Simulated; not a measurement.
Geometry relaxation, with input and output: Mg4O (part 1 of 2)

The run: geometry relaxation of Mg4O (slab, 5 atoms in the cell). Method and program: DFT PBEsol, scalar-relativistic, plane waves, PAW, no spin polarisation.

The structure derives from an entry of the Crystallography Open Database. The input holds or restrains some coordinates. Forces given for the steps count only the free coordinates.

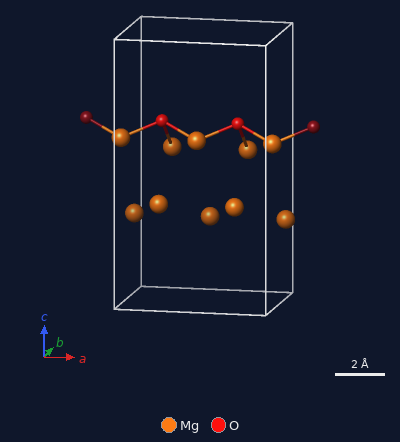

*The structure as given in the input (ball-and-stick view of the 2 × 1 repeat of the cell, with the vacuum cut short, seen slightly off an axis; neighbours outside the cell are drawn fainter). An atom can appear more than once, as a periodic image.*

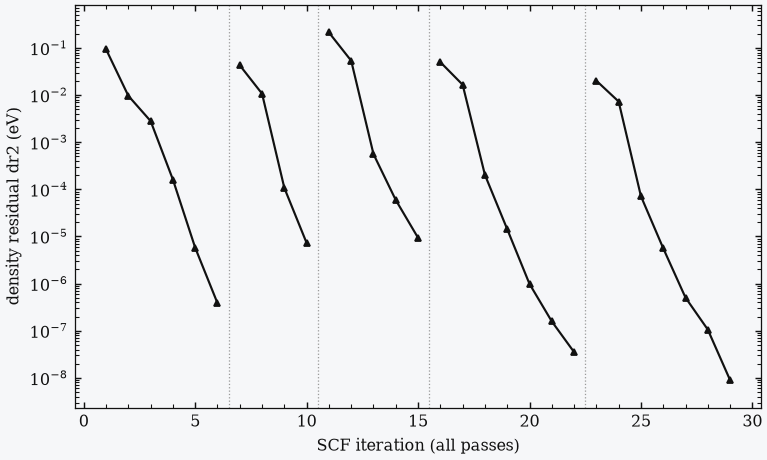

*Convergence of the self-consistent field: density residual dr2 against the SCF iteration. The dotted lines part the SCF passes of the relaxation: geometry steps, rejected trials and re-solves on a re-selected basis.*

The 5 passes take 4 to 7 iterations each, 29 in all.

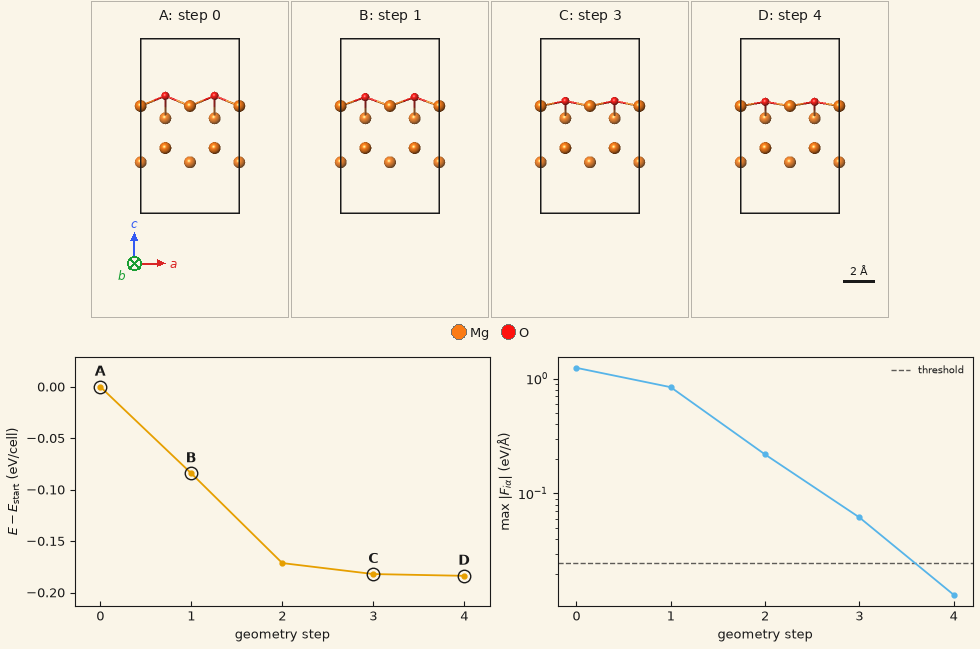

*Frames of the restrained relaxation (ball-and-stick view of the 2 × 1 repeat of the cell, with the vacuum cut short, along the b axis) above the curves, on which the letters mark them (the first geometry is step 0 here and step 1 in the log).*

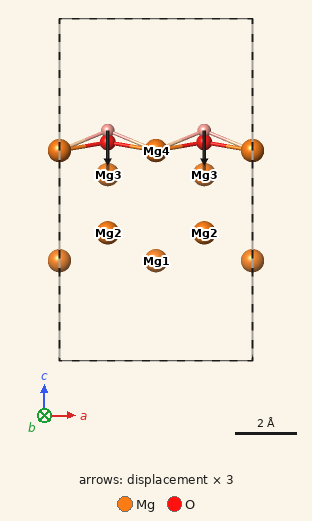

*Start (faint) and end (solid) with the displacements as black arrows, magnified 3 times (ball-and-stick view of the 2 × 1 repeat of the cell, with the vacuum cut short, along the b axis).*

The atom that moves furthest is O5 (0.39 Å). Mg stays in place. The cell stays as it was. Among the contacts that change: Mg3–O5 2.404 → 2.192 Å, Mg4–O5 1.840 → 1.739 Å. Among the angles that change: O5–Mg4–O5 120.1° → 132.9°, Mg4–O5–Mg4 120.1° → 132.9°, Mg3–O5–Mg4 93.4° → 104.2°. After 4 geometry steps the energy has fallen by 0.184 eV per cell of the calculation. The largest force component goes from 1.2 to 0.013 eV/Å. (Atoms are counted from 1 in the order of the input.)

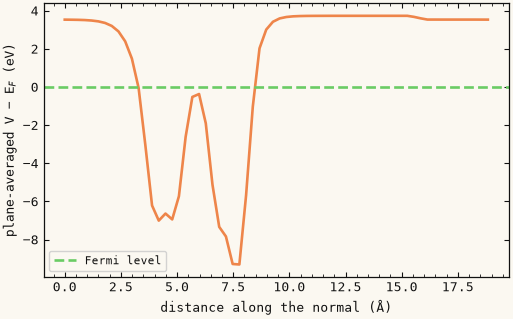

*Plane average of the electrostatic potential energy of an electron across the cell, from the Fermi level.*

The vacuum level lies 3.73 eV above the Fermi level on the upper side and 3.54 eV on the lower.

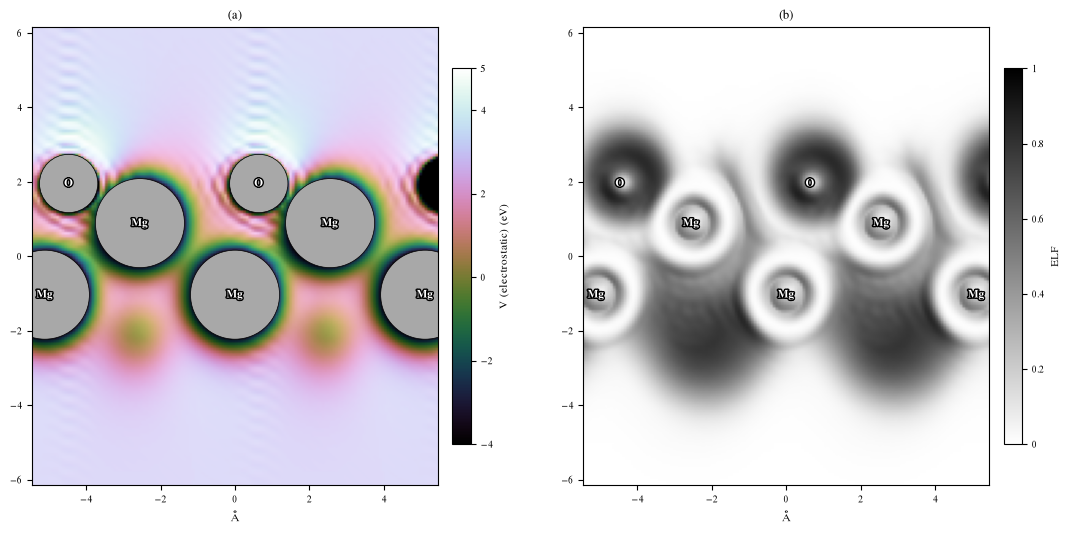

*(a) electrostatic potential energy of an electron; (b) electron localisation function on the (100) plane of the calculation cell, a cut from vacuum to vacuum. Grey discs, where drawn, cover atomic cores.*

The fields are those of the smooth PAW valence density.

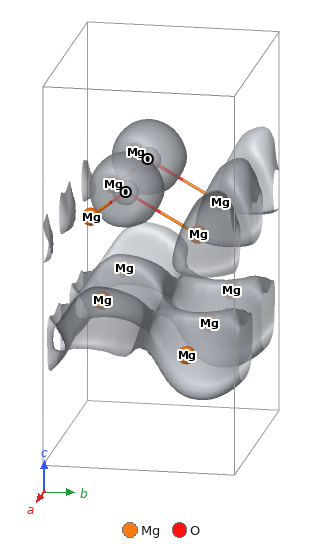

*Isosurface of the ELF at 0.65 (grey), seen slightly off an axis. Only the valence region is drawn (cores and ρ < 0.01 e/Å³ removed). Sticks mark near contacts.*

Values along the shortest contacts: Mg–O (1.74 Å): the ELF is about 0.35 at the midpoint (a polar contact without a shared pair, in a metal).

The input that produced these results follows, with the program's output.

## The input
```yaml
crystal:
  lattice:
    - [3.1881999939, 0.0, 0.0]
    - [0.0, 5.1084658709, 0.0]
    - [0.0, 0.0, 19.1358427726]
  atoms:
    - { symbol: Mg, position: [0.0, 0.75, 0.2090318178] }
    - { symbol: Mg, position: [0.5, 0.25, 0.2571276385] }
    - { symbol: Mg, position: [0.5, 0.75, 0.3576109084] }
    - { symbol: Mg, position: [0.0, 0.25, 0.3990335238] }
    - { symbol: O, position: [0.5, 0.375, 0.4335237737] }
basis:
  ecutwfc: 420
kpoints:
  mp_grid: { grid: [8, 5, 1] }
hamiltonian:
  xc: pbesol
scf:
  occupations: { method: gaussian, width: 0.1 }
output:
  forces: true
  eigenvalues: true
  write_density: true
  write_potential: true
  elf: true
  volumetric_format: npy
relax:
  adjacent_minimum: "off"
  f_tol: 0.025
  max_steps: 16
  constraints: [{ sites: [0, 1, 2, 3] }, { sites: [4], fix: xy }]
efield:
  axis: 3
  dipole_correction: true
  ramp_width: 0.04
```

Launch command:
```bash
dft run input.yaml --threads 1 --pin off --max-ram 3072MiB --backend cpu --events-out ev --progress --plain --runs-dir out
```

## The program's output
```
Engine: dft, x86_64-unknown-linux-gnu
Pseudopotentials: kind: paw
Pseudopotential: Mg, paw, valence charge 10, recommended cutoff 420 eV (normal), Mg.paw
Pseudopotential: O, paw, valence charge 6, recommended cutoff 420 eV (normal), O.paw
Functional definition: PBEsol
  exchange = pbesol_x
  correlation = pbesol_c
Crystal: 5 atoms, lattice volume = 311.662 Å³
Basis set: ecut = 420 eV, 6081 PW (Γ), exchange–correlation on 48×72×256 points (8 copies of the dense FFT grid, shifted against one another)
Bands: 28, of which v1, the nominal top of the filled ones, is band 23 counted from 1 (22 counted from 0)
Symmetry: 2 space group operations
Space group: Pm (ITA 6), of the structure as read, at distance tolerance 6.8e-5 Å
k-points: 15 of 40 (time reversal used)
Non-local potential: Mg, projectors of the file, l = 0: 3, l = 1: 2, l = 2: 1
Non-local potential: O, projectors of the file, l = 0: 2, l = 1: 2, l = 2: 1
PAW form: soft (Blöchl's): semilocal exchange-correlation on the pseudo side does not see the compensation charge
PAW frozen core: Mg, regenerated for the run's functional, and the local potential with it (the file was generated under x = pbe(κ = 0.804, μ = 0.2195149727645171), c = pbe(β = 0.06672455060314922))
PAW frozen core: O, regenerated for the run's functional, and the local potential with it (the file was generated under x = pbe(κ = 0.804, μ = 0.2195149727645171), c = pbe(β = 0.06672455060314922))
PAW one-centre angular grid: Mg, 110 points (default); XC on 64 Gauss nodes
PAW one-centre angular grid: O, 110 points (default); XC on 64 Gauss nodes
Initial density: superposition of atomic densities (neutral atoms: chi_scale 0, normalization atom), corrected by the library's trained network
Initial wavefunctions: pseudopotential atomic-orbital guess
Functional: x = pbesol(κ = 0.804, μ = 0.12345679012345678), c = pbesol(β = 0.046)
SCF iter   1: F=—  HF=-8208.498246 eV  |F-HF|=—  |Δ(HF+E_count)|=         —  Δρ=5.01e-3  dr2=9.36e-2  ethr=1.77e-3  p=-0.173 e·Å  D=-1.01e-1 V/Å  ΔV_dip=1.93 eV  dr2_dipole=9.58e-3  V_vac-E_F(+/−)=5.39/3.47 eV  ⟨swp⟩=11.1  Hψ=2367  notcnv=0
efield: sawtooth ramp at fractional position 0.8013 (placed from the atoms, in the widest stretch of the axis that holds none; the zero of the levels goes with the place), width 0.0400; the density the first Hamiltonian is built on has a dipole p = -0.173 e·Å; the dipole correction subtracts the counter field D = -1.01e-1 V/Å, which shifts the + side's vacuum level by +1.93 eV against the − side's; the planar-averaged density in the ramp window peaks in size at 4.7e-5 e/Å³
preconditioner: auto → LDOS  [insulator: Δε(μ)=0.159 eV  Ē_g=4.917 eV  σ=0.100 eV  W_gap=0.59  n_scr=32 (ndim 8)  ℏωp=7.3 eV  f_vac=0.613  D(μ)=1.85/eV (n_scr^D=6)  ε∞_Penn≈3.2  β→1.0]
SCF iter   2: F=—  HF=-8208.482261 eV  |F-HF|=—  |Δ(HF+E_count)|=   1.60e-2  Δρ=2.21e-3  dr2=9.65e-3  ethr=2.04e-4  p=-0.176 e·Å  D=-1.02e-1 V/Å  ΔV_dip=1.96 eV  dr2_dipole=9.46e-6  V_vac-E_F(+/−)=5.49/3.53 eV  ⟨swp⟩=2.1  Hψ=714  notcnv=0  defer=7
SCF iter   3: F=—  HF=-8208.484061 eV  |F-HF|=—  |Δ(HF+E_count)|=   1.80e-3  Δρ=9.08e-4  dr2=2.81e-3  ethr=2.10e-5  p=-0.171 e·Å  D=-9.94e-2 V/Å  ΔV_dip=1.90 eV  dr2_dipole=7.00e-5  V_vac-E_F(+/−)=5.42/3.52 eV  ⟨swp⟩=3.2  Hψ=837  notcnv=0  defer=7
SCF iter   4: F=—  HF=-8208.483965 eV  |F-HF|=—  |Δ(HF+E_count)|=   9.66e-5  Δρ=1.96e-4  dr2=1.61e-4  ethr=6.12e-6  p=-0.171 e·Å  D=-9.94e-2 V/Å  ΔV_dip=1.90 eV  dr2_dipole=2.24e-5  V_vac-E_F(+/−)=5.41/3.51 eV  ⟨swp⟩=2.0  Hψ=509  notcnv=0  defer=7
iter 5 did not close the SCF: its close was put off for the readings that it lacked (scf_convergence_deferred on its scf_iter line)
SCF iter   5: F=-8208.484001 eV  HF=-8208.483996 eV  |F-HF|=5.61e-6  |Δ(HF+E_count)|=   3.13e-5  Δρ=4.19e-5  dr2=5.77e-6  ethr=3.51e-7  p=-0.171 e·Å  D=-9.92e-2 V/Å  ΔV_dip=1.90 eV  dr2_dipole=5.40e-9  V_vac-E_F(+/−)=5.40/3.50 eV  ⟨swp⟩=3.0  Hψ=736  notcnv=0  defer=7
SCF iter   6: F=-8208.484004 eV  HF=-8208.484004 eV  |F-HF|=1.76e-7  |Δ(HF+E_count)|=   7.70e-6  Δρ=7.42e-6  dr2=3.85e-7  ethr=1.25e-8  p=-0.171 e·Å  D=-9.93e-2 V/Å  ΔV_dip=1.90 eV  dr2_dipole=4.98e-9  V_vac-E_F(+/−)=5.40/3.50 eV  ⟨swp⟩=14.9  Hψ=3330  notcnv=0
SCF 1 converged in 6 iterations: F = -8208.484004 eV  dr2 = 3.85e-7
  greatest PAW one-centre occupation: 1.000 electrons in one spin orbital (limit 2), on the Mg atom at site 3 (counted from 0), in its partial waves of l = 1
relax step   1: F+E_penalty+E_count = -8208.48400373 eV  Δ(F+E_penalty+E_count) = +0.000e0 eV  max|allowed force component| = 1.240e0 eV/Å  Δτ_max = 0.0000 Å  (6 SCF iters, dr2 threshold 1.56e-5 eV, accepted)
Initial density: handed on by an earlier stage of this run
Initial wavefunctions: those handed on with the density
iter 1 solved again at ethr=9.04e-5 eV; its pass at ethr=3.10e-3 eV (dr2=4.16e-2 eV) is discarded
SCF iter   1: F=—  HF=-8208.584852 eV  |F-HF|=—  |Δ(HF+E_count)|=         —  Δρ=3.11e-3  dr2=4.29e-2  ethr=9.04e-5  p=-0.171 e·Å  D=-9.93e-2 V/Å  ΔV_dip=1.90 eV  dr2_dipole=3.84e-3  V_vac-E_F(+/−)=5.38/3.48 eV  ⟨swp⟩=1.7  Hψ=1407  notcnv=0  defer=7
efield: sawtooth ramp at fractional position 0.8013 (handed on by an earlier solve), width 0.0400; the density the first Hamiltonian is built on has a dipole p = -0.171 e·Å; the dipole correction subtracts the counter field D = -9.93e-2 V/Å, which shifts the + side's vacuum level by +1.90 eV against the − side's; the planar-averaged density in the ramp window peaks in size at 2.2e-6 e/Å³
preconditioner: auto → LDOS  [insulator: Δε(μ)=0.150 eV  Ē_g=5.105 eV  σ=0.100 eV  W_gap=0.56  n_scr=32 (ndim 8)  ℏωp=7.3 eV  f_vac=0.618  D(μ)=1.84/eV (n_scr^D=6)  ε∞_Penn≈3.0  β→1.0]
SCF iter   2: F=—  HF=-8208.570921 eV  |F-HF|=—  |Δ(HF+E_count)|=   1.39e-2  Δρ=1.68e-3  dr2=1.07e-2  ethr=9.04e-5  p=-0.132 e·Å  D=-7.66e-2 V/Å  ΔV_dip=1.47 eV  dr2_dipole=4.19e-4  V_vac-E_F(+/−)=4.95/3.48 eV  ⟨swp⟩=2.3  Hψ=587  notcnv=0  defer=7
SCF iter   3: F=—  HF=-8208.568162 eV  |F-HF|=—  |Δ(HF+E_count)|=   2.76e-3  Δρ=1.42e-4  dr2=1.07e-4  ethr=2.32e-5  p=-0.141 e·Å  D=-8.16e-2 V/Å  ΔV_dip=1.56 eV  dr2_dipole=2.13e-5  V_vac-E_F(+/−)=5.05/3.49 eV  ⟨swp⟩=2.0  Hψ=552  notcnv=0  defer=7
SCF iter   4: F=-8208.568168 eV  HF=-8208.568166 eV  |F-HF|=1.67e-6  |Δ(HF+E_count)|=   4.76e-6  Δρ=3.85e-5  dr2=7.27e-6  ethr=2.09e-7  p=-0.139 e·Å  D=-8.06e-2 V/Å  ΔV_dip=1.54 eV  dr2_dipole=6.74e-7  V_vac-E_F(+/−)=5.03/3.49 eV  ⟨swp⟩=16.1  Hψ=3706  notcnv=0
SCF 2 converged in 4 iterations: F = -8208.568168 eV  dr2 = 7.27e-6
relax step   2: F+E_penalty+E_count = -8208.56816817 eV  Δ(F+E_penalty+E_count) = -8.416e-2 eV  max|allowed force component| = 8.415e-1 eV/Å  Δτ_max = 0.0812 Å  (4 SCF iters, dr2 threshold 9.60e-5 eV, accepted)
iter 1 solved again at ethr=4.61e-4 eV; its pass at ethr=3.10e-3 eV (dr2=2.12e-1 eV) is discarded
SCF iter   1: F=—  HF=-8208.736011 eV  |F-HF|=—  |Δ(HF+E_count)|=         —  Δρ=6.56e-3  dr2=2.13e-1  ethr=4.61e-4  p=-0.139 e·Å  D=-8.06e-2 V/Å  ΔV_dip=1.54 eV  dr2_dipole=2.20e-2  V_vac-E_F(+/−)=4.99/3.45 eV  ⟨swp⟩=1.0  Hψ=1673  notcnv=0  defer=7
efield: sawtooth ramp at fractional position 0.8013 (handed on by an earlier solve), width 0.0400; the density the first Hamiltonian is built on has a dipole p = -0.139 e·Å; the dipole correction subtracts the counter field D = -8.06e-2 V/Å, which shifts the + side's vacuum level by +1.54 eV against the − side's; the planar-averaged density in the ramp window peaks in size at 1.2e-6 e/Å³
preconditioner: auto → LDOS  [insulator: Δε(μ)=0.191 eV  Ē_g=5.361 eV  σ=0.100 eV  W_gap=0.69  n_scr=32 (ndim 8)  ℏωp=7.3 eV  f_vac=0.621  D(μ)=1.96/eV (n_scr^D=6)  ε∞_Penn≈2.8  β→1.0]
SCF iter   2: F=—  HF=-8208.670235 eV  |F-HF|=—  |Δ(HF+E_count)|=   6.58e-2  Δρ=3.60e-3  dr2=5.35e-2  ethr=4.61e-4  p=-0.059 e·Å  D=-3.45e-2 V/Å  ΔV_dip=0.66 eV  dr2_dipole=1.03e-3  V_vac-E_F(+/−)=4.13/3.47 eV  ⟨swp⟩=3.1  Hψ=725  notcnv=0  defer=7
SCF iter   3: F=—  HF=-8208.655374 eV  |F-HF|=—  |Δ(HF+E_count)|=   1.49e-2  Δρ=3.14e-4  dr2=5.59e-4  ethr=1.16e-4  p=-0.074 e·Å  D=-4.31e-2 V/Å  ΔV_dip=0.83 eV  dr2_dipole=8.31e-5  V_vac-E_F(+/−)=4.31/3.49 eV  ⟨swp⟩=2.0  Hψ=616  notcnv=0  defer=7
SCF iter   4: F=—  HF=-8208.655366 eV  |F-HF|=—  |Δ(HF+E_count)|=   8.36e-6  Δρ=1.04e-4  dr2=5.93e-5  ethr=1.22e-6  p=-0.069 e·Å  D=-4.02e-2 V/Å  ΔV_dip=0.77 eV  dr2_dipole=8.19e-6  V_vac-E_F(+/−)=4.27/3.50 eV  ⟨swp⟩=2.7  Hψ=553  notcnv=0  defer=7
SCF iter   5: F=-8208.655383 eV  HF=-8208.655386 eV  |F-HF|=3.34e-6  |Δ(HF+E_count)|=   2.03e-5  Δρ=5.30e-5  dr2=9.36e-6  ethr=9.62e-8  p=-0.068 e·Å  D=-3.92e-2 V/Å  ΔV_dip=0.75 eV  dr2_dipole=8.55e-7  V_vac-E_F(+/−)=4.26/3.51 eV  ⟨swp⟩=19.9  Hψ=4090  notcnv=0
SCF 3 converged in 5 iterations: F = -8208.655383 eV  dr2 = 9.36e-6
```

Cost: the PBEsol relaxation behind this (5 atoms in its input) took 30 s (wall time) on one thread of Intel Xeon 6975P-C (Granite Rapids), with a peak memory of 0.5 GiB. The host was shared with other jobs. The program was a development build.
